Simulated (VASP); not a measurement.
# Mg3Sb2: structure and properties in VASP, part 2 of 2

How well does LDA reproduce what experiment finds for Mg3Sb2? The cell is relaxed first, and properties follow on it. The start is a cell from a database of measured crystal structures.

VASP 6.6.1; LDA; plane waves and PAW (Mg, Sb).

Still holding for the runs below: The gap is under twice the smearing width, so the edge states are partly filled and the run can't tell a small gap from a semimetal.

So far, gap on the k-mesh (eV): step 2 (full relaxation (LDA)) 0.147; step 4 (single point with fields (LDA)) 0.147; step 6 (density of states (LDA)) 0.154; step 7 (zone-centre phonons (LDA)) 0.202; step 8 (volume scan with LDA, volume scale 0.94) 0.0607.

The database entry behind the starting cell differs from later determinations by our own check (about 0.5 % long), so it need not match the best structure at ambient conditions.

## 9. Volume scan with LDA, volume scale 0.96

The input, INCAR:

```
SYSTEM = Mg3Sb2
PREC = Accurate
ENCUT = 400
EDIFF = 1E-06
NELM = 100
ISMEAR = 1
SIGMA = 0.2
LREAL = .FALSE.
ALGO = Normal
GGA = CA
NBANDS = 14
LORBIT = 11
LWAVE = .FALSE.
LCHARG = .FALSE.
KPAR = 4
ISIF = 2
```

The input, POSCAR:

```
Mg3Sb2
1.0
    4.4385222697      0.0000000000      0.0000000000
   -2.2192611348      3.8438730408      0.0000000000
    0.0000000000      0.0000000000      7.0208351252
Mg Sb
3 2
Direct
    0.3333333333      0.6666666667      0.6322715899
    0.6666666667      0.3333333333      0.3677284101
    0.0000000000      0.0000000000      0.0000000000
    0.3333333333      0.6666666667      0.2243603282
    0.6666666667      0.3333333333      0.7756396718
```

The input, KPOINTS:

```
Automatic mesh
0
Gamma
6 6 3
0 0 0
```

The projector-augmented-wave data sets are Mg and Sb (LDA family, release 64).

Command:

```sh
mpirun -np 4 vasp_std
```

The job ended after 7.2 s (4 MPI ranks of Intel Xeon Platinum 8259CL at 2.50GHz (Skylake/Cascade Lake), shared host; peak memory 0.67 GiB; 24 s of CPU time).

This step gave:

- free energy (TOTEN): -17.03 eV
- energy at zero smearing: -17.03 eV
- Fermi energy: 5.186 eV
- pressure: 2.197 GPa
- gap on the k-mesh: 0.09140 eV
- least direct gap on the k-mesh: 1.295 eV

Force by atom:

| atom | x (eV/Å) | y (eV/Å) | z (eV/Å) | size |
| --- | --- | --- | --- | --- |
| Mg1 | 0.000 | 0.000 | -0.019 | 0.019 |
| Mg2 | 0.000 | 0.000 | 0.019 | 0.019 |
| Mg3 | 0.000 | 0.000 | 0.000 | 0.000 |
| Sb4 | 0.000 | 0.000 | -0.100 | 0.100 |
| Sb5 | 0.000 | 0.000 | 0.100 | 0.100 |

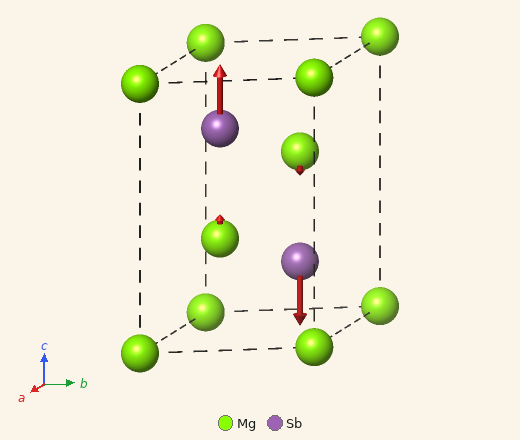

Force as arrows, the longest 0.100 eV/Å. Some periodic images of atoms are drawn too.

The pressure falls from 3.51 to 2.20 GPa.

## 10. Volume scan with LDA, volume scale 0.98

INCAR is that of step 9.

POSCAR, as its differences from that of step 9:

```diff
@@ -2,5 +2,5 @@
 1.0
-    4.4385222697      0.0000000000      0.0000000000
-   -2.2192611348      3.8438730408      0.0000000000
-    0.0000000000      0.0000000000      7.0208351252
+    4.4691337354      0.0000000000      0.0000000000
+   -2.2345668677      3.8703833478      0.0000000000
+    0.0000000000      0.0000000000      7.0692562079
 Mg Sb
```

KPOINTS is that of step 9.

Command:

```sh
mpirun -np 4 vasp_std
```

Elapsed: 7.4 s, on 4 MPI ranks; peak memory 0.68 GiB.

The pressure falls from 2.20 to 1.02 GPa.

The run ends at a pressure of 1.02 GPa, with forces up to 0.048 eV/Å.

## 11. Volume scan with LDA, volume scale 1

INCAR is that of step 10.

POSCAR, as its differences from that of step 10:

```diff
@@ -2,5 +2,5 @@
 1.0
-    4.4691337354      0.0000000000      0.0000000000
-   -2.2345668677      3.8703833478      0.0000000000
-    0.0000000000      0.0000000000      7.0692562079
+    4.4993315010      0.0000000000      0.0000000000
+   -2.2496657505      3.8965353799      0.0000000000
+    0.0000000000      0.0000000000      7.1170229015
 Mg Sb
```

KPOINTS is that of step 10.

Command:

```sh
mpirun -np 4 vasp_std
```

Wall time 7.2 s (4 MPI ranks); peak memory 0.67 GiB.

The pressure falls from 1.02 to -0.04 GPa.

The run ends at a pressure of -0.04 GPa, with forces up to 0.0027 eV/Å.

## 12. Volume scan with LDA, volume scale 1.02

INCAR is that of step 11.

POSCAR, as its differences from that of step 11:

```diff
@@ -2,5 +2,5 @@
 1.0
-    4.4993315010      0.0000000000      0.0000000000
-   -2.2496657505      3.8965353799      0.0000000000
-    0.0000000000      0.0000000000      7.1170229015
+    4.5291292667      0.0000000000      0.0000000000
+   -2.2645646334      3.9223410020      0.0000000000
+    0.0000000000      0.0000000000      7.1641568771
 Mg Sb
```

KPOINTS is that of step 11.

Command:

```sh
mpirun -np 4 vasp_std
```

The job ended after 7.6 s (4 MPI ranks; peak memory 0.66 GiB; 25 s of CPU time).

The pressure falls from -0.04 to -1.00 GPa.

The run ends at a pressure of -1.00 GPa, with forces up to 0.045 eV/Å.

## 13. Volume scan with LDA, volume scale 1.04

INCAR is that of step 12.

POSCAR, as its differences from that of step 12:

```diff
@@ -2,5 +2,5 @@
 1.0
-    4.5291292667      0.0000000000      0.0000000000
-   -2.2645646334      3.9223410020      0.0000000000
-    0.0000000000      0.0000000000      7.1641568771
+    4.5585400211      0.0000000000      0.0000000000
+   -2.2792700106      3.9478114625      0.0000000000
+    0.0000000000      0.0000000000      7.2106786799
 Mg Sb
```

KPOINTS is that of step 12.

Command:

```sh
mpirun -np 4 vasp_std
```

It took 7.6 s on 4 MPI ranks; peak memory 0.67 GiB; 26 s of CPU time.

The pressure falls from -1.00 to -1.87 GPa.

The run ends at a pressure of -1.87 GPa, with forces up to 0.087 eV/Å.

## 14. Volume scan with LDA, volume scale 1.06

A prediction first. A parabola through the 6 pressures of evenly scaled cells so far, P = -0.05 -50.7 t +110 t² GPa with t = ln(V/V₁) and V₁ the volume at scale 1, gives -2.63 GPa at t = +0.0583.

INCAR is that of step 13.

POSCAR, as its differences from that of step 13:

```diff
@@ -2,5 +2,5 @@
 1.0
-    4.5585400211      0.0000000000      0.0000000000
-   -2.2792700106      3.9478114625      0.0000000000
-    0.0000000000      0.0000000000      7.2106786799
+    4.5875760907      0.0000000000      0.0000000000
+   -2.2937880454      3.9729574364      0.0000000000
+    0.0000000000      0.0000000000      7.2566078078
 Mg Sb
```

KPOINTS is that of step 13.

Command:

```sh
mpirun -np 4 vasp_std
```

The job ended after 7.8 s (4 MPI ranks; peak memory 0.69 GiB).

The pressure falls from -1.87 to -2.65 GPa. The parabola predicted -2.63 GPa, +0.03 GPa off.

## 15. Side by side

Times are for 4 MPI ranks of Intel Xeon Platinum 8259CL at 2.50GHz (Skylake/Cascade Lake), shared host. Results by setting:

| no. | volume scale | energy above the lowest point (meV/atom) | pressure (GPa) | time | memory (GiB) |
| --- | --- | --- | --- | --- | --- |
| 1 | 0.94 | 15.35 | 3.511 | 7.6 s | 0.66 |
| 2 | 0.96 | 6.48 | 2.197 | 7.2 s | 0.67 |
| 3 | 0.98 | 1.5 | 1.018 | 7.4 s | 0.68 |
| 4 | 1 | 0 | -0.04357 | 7.2 s | 0.67 |
| 5 | 1.02 | 1.63 | -1.003 | 7.6 s | 0.66 |
| 6 | 1.04 | 6.1 | -1.870 | 7.6 s | 0.67 |
| 7 | 1.06 | 13.13 | -2.654 | 7.8 s | 0.69 |

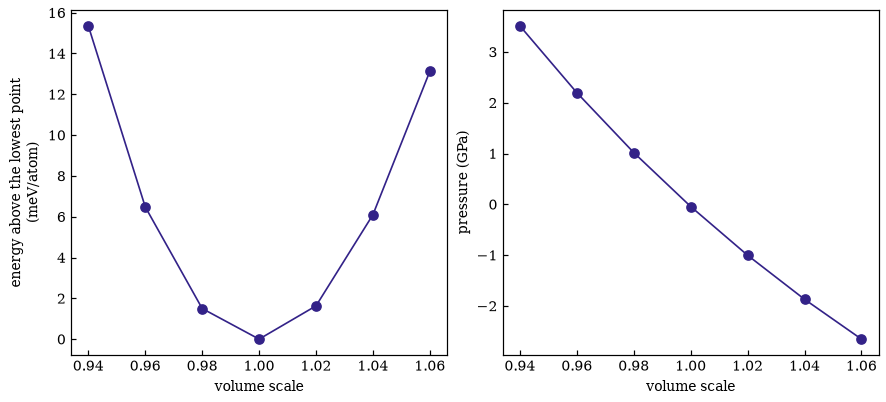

The series as plots.

## 16. Fit for LDA

This step: Birch-Murnaghan fit, LDA; plane waves and PAW (VASP 6.6.1).

This step runs nothing: it gathers the runs above.

This step gave:

```
pressure derivative of the bulk modulus : 4.215
r.m.s. error of the fit                 : 4.11e-6 eV/atom
minimum inside the sampled range        : yes
bulk modulus                            : 50.53 GPa
equilibrium volume of the fit           : 24.94 Å³/atom
```

Table of energy above the fitted minimum by volume:

```csv
volume (Å³/atom),energy above the fitted minimum (eV/atom)
23.46,0.0154
23.96,0.00649
24.46,0.00151
24.95,7.7e-6
25.45,0.00164
25.95,0.00611
26.45,0.0131
```

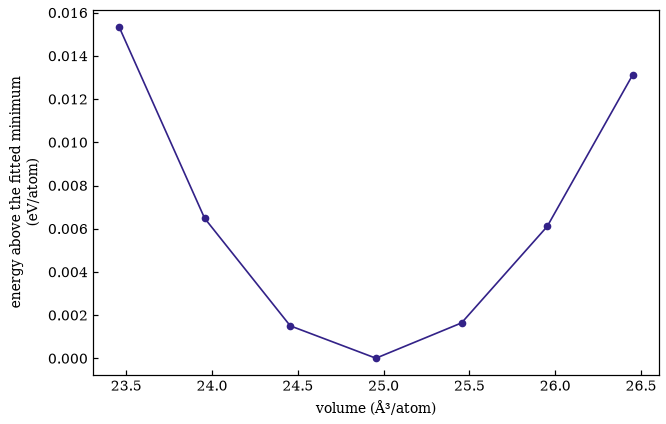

Energy above the fitted minimum, plotted against volume.

The fitted volume lies -0.08 % from the relaxed one. The atoms bear forces along the scan, since they were held; freeing them would lower the modulus.

## 17. Summary of results

```
relaxed volume                                             : 24.95 Å³/atom
relaxed conventional cell a, b, c                          : 4.499, 4.499, 7.117 Å; angles 90.0, 90.0, 120.0°
space group after relaxing, within 0.02 Å                  : P-3m1 (No. 164)
band gap                                                   : 0.147 eV, indirect (least direct gap of that run 1.22 eV)
gap among the points of the DOS mesh alone, an upper bound : 0.154 eV
highest zone-centre mode                                   : 251 cm⁻¹
bulk modulus from the fit                                  : 50.5 GPa
volume from the fit                                        : 24.9 Å³/atom
```

**Reading.** With LDA, Mg3Sb2 relaxes to 24.95 Å³/atom in space group P-3m1 (held by the symmetry of the run), has an indirect gap of 0.147 eV and has a bulk modulus of 50.5 GPa at fixed shape and positions, an upper bound. Against the listed cell the volume lies -5.3 % (a -1.8 %, c -1.8 %). Bands along the symmetry lines (LDA): On this path the gap is indirect, 0.15 eV, with the valence top at Γ and the conduction bottom at K. The least direct gap is 1.22 eV. Zone-centre phonons (LDA): The highest mode in this list at Γ, 251.3 cm⁻¹, is mostly motion of Mg (97 % of the kinetic energy). Spin-orbit coupling is left out, and with elements this heavy it would split and shift bands near the edges, and it can change the kind of a small gap. Modes at Γ alone can't show that the crystal is stable at other wave vectors, and the LO-TO splitting is not included. No search among competing phases was made, and a listed structure need not be the one stable at ambient conditions. All values are for a static lattice at zero temperature.

Calculation against experiment:

```
              quantity  measured             LDA
lattice constant a (Å)   4.56187  4.499 (-1.4 %)
lattice constant c (Å)   7.22944  7.117 (-1.6 %)
```

Measured values from pmc:6226478 (2018).

**Verdict.** The lattice constant a is off by -1.4 %: fair agreement. The lattice constant c is off by -1.6 %: fair agreement. The grades are ours: good and fair within 0.7 and 1.5 % for the lattice constant a and 0.8 and 2 % for the lattice constant c. For lattice constants the calculation has a static lattice, without zero-point motion or thermal expansion (measured at up to 299 K).

[Lines on the potential files, build, host, timing and source positions are cut from VASP's logs without a mark.]

[Logs are printed without paths, hosts, clocks, repeated set-up lines and the standing remarks that a program may print on its own settings, such as how far it seeks lower states.]

[Hosts, paths, dates, database ids (printed as entryN), source tags and the programs' standing remarks are cut or masked in the printed files.]

[A measured line is paired with the nearest computed mode of its activity, which favours agreement.]

[In band tables of VASP the shares of atoms and orbitals are scaled to a sum of 1 inside the atoms' spheres.]
